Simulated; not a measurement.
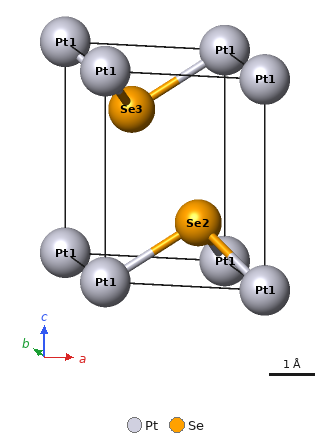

**Figure 1.** The input geometry (ball-and-stick view of the cell of the calculation, set on other vectors, seen slightly off an axis; atoms are numbered from 1 in the order of the input). An atom can appear more than once, as a periodic image.

Run report: PtSe2, single-point calculation

System: PtSe2 (P-3m1, 3 atoms in the cell).
Method: DFT, PBEsol, plane waves, PAW, Ueff = 1 eV on Pt d, no spin polarisation.

The structure derives from an entry of the Crystallography Open Database. Figures and captions count atoms from 1; the log counts them from 0 in places.

The input:
```yaml
crystal:
  lattice:
    - [3.7607248983, 0.0, 0.0]
    - [0.0, 8.1290185443, 0.0]
    - [1.8803624492, -2.6097341918, 1.9484805025]
  atoms:
    - { symbol: Pt, position: [0.0, 0.0, 0.0] }
    - { symbol: Se, position: [0.4059912047, 0.2606754619, 0.1880175905] }
    - { symbol: Se, position: [0.5940087953, 0.7393245381, 0.8119824095] }
basis:
  ecutwfc: 420
  xc_grid: 4
kpoints:
  mp_grid: { grid: [9, 5, 17] }
hamiltonian:
  xc: pbesol
  hubbard: { sites: [{ species: Pt, l: d, u_eff: 1.0 }], double_counting: fll }
scf:
  occupations: { method: gaussian, width: 0.1 }
output:
  forces: true
  eigenvalues: true
  stress: true
```

Run as:
```bash
dft run input.yaml --threads 4 --pin off --max-ram 10240MiB --backend cpu --events-out ev --progress --plain --runs-dir out
```

Output:
```
Warning: crystal.symmetry: narrowed to the stabiliser of the k-point mesh — unitary ops 12 → 2; excluded 10 operations that carry a point of the 9×5×17 mesh (shift [0, 0, 0]) off the mesh (the run samples exactly the mesh kpoints.mp_grid names, as under crystal.symmetry.detect: false, and its converged state has the mesh's symmetry, not the crystal's; ε∞, the Born charges and the force constants of a linear response (`dielectric:` by the response, `phonons.method: dfpt`) are averaged over those of the crystal's operations that the state keeps within a tolerance, where `mesh_tensors`, `unaveraged_element` or `gamma_mean_max_change_ev_ang2` stands beside them; a row that `dielectric.field_direction` solves alone is averaged likewise, with nothing beside; a Γ-centred mesh of equal divisions is mapped onto itself by every operation and keeps the whole group, as does a half-shifted one under kpoints.further_shifts: images)
Pt: projections on atomic orbitals take those of the free atom [Kr 4d10 4f14] 5s2 5p6 5d9 6s1, of charge +0.00 (hamiltonian.pseudopotentials.projection_atoms); the dataset's partial waves leave at most 9.1e-5 of an orbital's norm unspanned inside its sphere
Se: projections on atomic orbitals take those of the free atom [Ar] 3d10 4s2 4p4, of charge +0.00 (hamiltonian.pseudopotentials.projection_atoms); the dataset's partial waves leave at most 2.3e-6 of an orbital's norm unspanned inside its sphere
Engine: dft, aarch64-unknown-linux-gnu
Pseudopotentials: kind: paw
Pseudopotential: Pt, paw, valence charge 18, recommended cutoff 420 eV (normal), Pt.paw
Pseudopotential: Se, paw, valence charge 16, recommended cutoff 420 eV (normal), Se.paw
Functional definition: PBEsol
  exchange = pbesol_x
  correlation = pbesol_c
Crystal: 3 atoms, lattice volume = 59.567 Å³
Basis set: ecut = 420 eV, 1169 PW (Γ), exchange–correlation on 108×240×108 points (64 copies of the dense FFT grid, shifted against one another)
Bands: 30, of which v1, the nominal top of the filled ones, is band 25 counted from 1 (24 counted from 0)
Symmetry: 2 space group operations
k-points: 383 of 765
Non-local potential: Pt, projectors of the file, l = 0: 3, l = 1: 2, l = 2: 2, l = 3: 1
Non-local potential: Se, projectors of the file, l = 0: 2, l = 1: 2, l = 2: 3, l = 3: 1
PAW form: soft (Blöchl's): semilocal exchange-correlation on the pseudo side does not see the compensation charge
PAW frozen core: Pt, regenerated for the run's functional, and the local potential with it (the file was generated under x = pbe(κ = 0.804, μ = 0.2195149727645171), c = pbe(β = 0.06672455060314922))
PAW frozen core: Se, regenerated for the run's functional, and the local potential with it (the file was generated under x = pbe(κ = 0.804, μ = 0.2195149727645171), c = pbe(β = 0.06672455060314922))
PAW one-centre angular grid: Pt, 590 points (default); XC on 64 Gauss nodes
PAW one-centre angular grid: Se, 590 points (default); XC on 64 Gauss nodes
Initial density: superposition of atomic densities (chi_scale 0.1, normalization cell, long waves of neutral atoms under a Hubbard term (reshape's long-wave potential 0.01 eV rms, cloud 2.56 Å wide))
Initial wavefunctions: pseudopotential atomic-orbital guess
Functional: x = pbesol(κ = 0.804, μ = 0.12345679012345678), c = pbesol(β = 0.046)
iter 1 solved again at ethr=1.24e-3 eV; its pass at ethr=3.10e-3 eV (dr2=6.19e-1 eV) is discarded
SCF iter   1: F=—  HF=-23233.105544 eV  |F-HF|=—  |Δ(HF+E_count)|=         —  Δρ=4.81e-2  dr2=6.26e-1  ethr=1.24e-3  ⟨swp⟩=1.0  Hψ=56858  notcnv=0
preconditioner: auto → LDOS  [metal: Δε(μ)=0.022 eV  Ē_g=10.179 eV  σ=0.100 eV  W_gap=0.12  n_scr=22 (ndim 8)  ℏωp=22.6 eV  f_vac=0.010  D(μ)=0.71/eV (n_scr^D=2)  β→1.0]
SCF iter   2: F=—  HF=-23233.017685 eV  |F-HF|=—  |Δ(HF+E_count)|=   8.79e-2  Δρ=1.08e-2  dr2=4.90e-2  ethr=1.24e-3  ⟨swp⟩=2.2  Hψ=22683  notcnv=0
SCF iter   3: F=—  HF=-23233.005569 eV  |F-HF|=—  |Δ(HF+E_count)|=   1.21e-2  Δρ=4.22e-3  dr2=1.11e-2  ethr=9.80e-5  ⟨swp⟩=2.0  Hψ=24203  notcnv=0  defer=176
SCF iter   4: F=—  HF=-23233.002694 eV  |F-HF|=—  |Δ(HF+E_count)|=   2.88e-3  Δρ=8.41e-4  dr2=6.81e-4  ethr=2.22e-5  ⟨swp⟩=3.0  Hψ=22228  notcnv=0  defer=176
SCF iter   5: F=—  HF=-23233.002504 eV  |F-HF|=—  |Δ(HF+E_count)|=   1.90e-4  Δρ=2.31e-4  dr2=2.88e-5  ethr=1.36e-6  ⟨swp⟩=2.0  Hψ=14733  notcnv=0  defer=176
SCF iter   6: F=—  HF=-23233.002498 eV  |F-HF|=—  |Δ(HF+E_count)|=   6.14e-6  Δρ=6.47e-5  dr2=3.59e-6  ethr=5.77e-8  ⟨swp⟩=2.0  Hψ=20436  notcnv=0  defer=176
SCF iter   7: F=-23233.002496 eV  HF=-23233.002496 eV  |F-HF|=2.93e-8  |Δ(HF+E_count)|=   1.62e-6  Δρ=1.31e-5  dr2=5.03e-8  ethr=2.00e-10  ⟨swp⟩=5.6  Hψ=55923  notcnv=0
SCF 1 converged in 7 iterations: F = -23233.002496 eV  dr2 = 5.03e-8
  greatest PAW one-centre occupation: 1.000 electrons in one spin orbital (limit 2), on the Pt atom at site 0 (counted from 0), in its partial waves of l = 0
SCF converged after 7 iterations
Free energy (F): -23233.002496 eV
Harris-Foulkes:  -23233.002496 eV  (|F-HF|=2.93e-8)
Internal energy: -23232.998953 eV  (E = F + TS)
E sigma→0 (E₀):  -23233.000725 eV
Entropy (-TS):   -0.003543 eV (-1.181 meV/atom)
Fermi energy:    13.435228 eV
--- Per-component energies (eV) ---
  E_band       = -950.035078
  E_kinetic    = 875.021278
  E_local      = -6550.039119  (includes V_loc(G=0)·N_el)
  E_nonlocal   = -980.235051
  E_hartree    = 3033.497102
  E_xc         = -467.339024
  E_vxc        = -499.107900  (∫ρ·V_xc dr)
  E_hubbard    = 0.463399  (on-site DFT+U / exact-exchange correction)
  E_vhub       = -3.458471  (the Hubbard potential's part of the band-sum identity)
  E_paw        = -13053.952413  (= ΣΔE_a)
  E_vpaw       = 140.779748  (= ΣTr[D̂ρ^β])
  E_aug_tail   = -0.001031  (compensation charges beyond the density's cutoff)
  E_ewald      = -6092.717977
  E_core_change = 2.303882  (= ΣΔE_core)
  E_smearing   = -0.003543  (= −TS)
  E_closure    = -0.000000  (closes the sum)
  Σ components = -23233.002496   (vs F -23233.002496, Δ=0.00e0)
--- Forces (eV/Å), atoms counted from 1 ---
  atom   1  Pt     0.00000000     0.00000000     0.00000000
  atom   2  Se    -0.00007873     0.01855668     0.01582208
  atom   3  Se     0.00007873    -0.01855668    -0.01582208
  max |Σ_I F_I| component: 0.00e0 eV/Å
--- Stress (GPa, compression-positive) ---
        0.137745       0.016210      -0.001525
        0.016213      -0.022180      -0.030752
       -0.001523      -0.030755       0.001319
  P = ⅓ Tr σ = 0.0390 GPa (0.390 kbar)
--- Band table (eV; the first three rows and the last of 383) ---
  k-point 0: bands = ["-85.8046", "-40.0286", "-40.0270", "-39.9270", "-35.1345", "-35.1339", "-35.1314", "-35.1314", "-35.1258", "-35.1247", "-35.1201", "-35.1195", "-35.1182", "-35.1179", "-2.2566", "0.8121", "6.1609", "7.0004", "7.0014", "9.2739", "9.2748", "10.7608", "12.4363", "12.4376", "14.1862", "14.6150", "14.6158", "16.7440", "17.5310", "20.6993"]
  k-point 1: bands = ["-85.8046", "-40.0289", "-40.0270", "-39.9270", "-35.1344", "-35.1337", "-35.1316", "-35.1315", "-35.1255", "-35.1245", "-35.1205", "-35.1196", "-35.1183", "-35.1178", "-2.1546", "0.6269", "6.3955", "7.0261", "7.0812", "9.2130", "9.2480", "10.6873", "12.0020", "12.4427", "13.8142", "14.5314", "14.8385", "17.1881", "18.1120", "20.3402"]
  k-point 2: bands = ["-85.8046", "-40.0297", "-40.0273", "-39.9270", "-35.1343", "-35.1332", "-35.1319", "-35.1316", "-35.1246", "-35.1241", "-35.1216", "-35.1198", "-35.1184", "-35.1177", "-1.8632", "0.2118", "6.6633", "7.0988", "7.5130", "8.9742", "9.1733", "10.4205", "11.4518", "12.4256", "13.5181", "14.3775", "14.7807", "18.0456", "18.5147", "20.5624"]
  k-point 382: bands = ["-85.8045", "-40.0360", "-40.0308", "-39.9265", "-35.1341", "-35.1332", "-35.1319", "-35.1317", "-35.1242", "-35.1240", "-35.1216", "-35.1206", "-35.1177", "-35.1176", "-0.5598", "-0.0354", "5.9922", "7.3958", "7.6954", "9.1165", "9.5848", "9.8043", "9.9152", "10.2379", "11.6707", "14.3245", "15.0456", "17.7606", "18.7166", "21.7384"]
Occupation matrices written to [file]
```

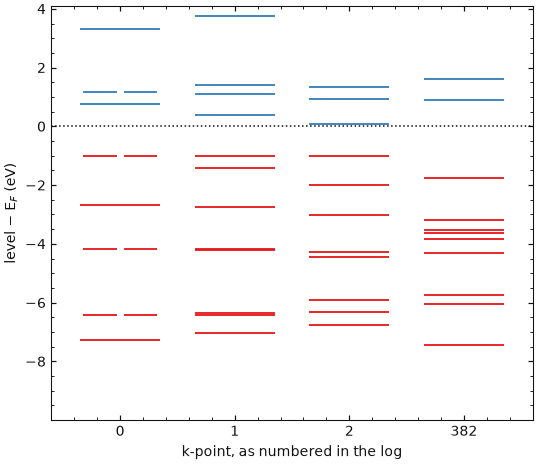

**Figure 2.** Kohn–Sham levels near the Fermi level (dotted) at the few k-points that the log prints; levels within 0.02 eV of each other stand side by side. The system is metallic on the full mesh.

Results in brief:

| quantity | value |
| --- | --- |
| outcome | converged |
| space group (tolerance 0.01 Å) | P-3m1 (164) |
| electrons treated | 50 |
| free energy | −23233.0025 eV |
| Fermi energy | 13.435 eV |
| gap on the k-point mesh | none (metallic) |
| pressure | 0.04 GPa |
| largest force (length of the vector) | 0.024 eV/Å |
| hardware | 4 threads of Arm Neoverse V1, 24 GiB of memory available, shared host |
| wall time | 14 s (CPU time 55 s) |
| peak memory | 1.3 GiB |

Settings chosen away from the usual ones: basis.xc_grid set to 4; hamiltonian.hubbard set to {"sites": [{"species": "Pt", "l": "d", "u_eff": 1.0}], "double_counting": "fll"}. The program warns: the k-point mesh lowers the symmetry that the run can use. Spin–orbit coupling is left out, which matters for Pt.
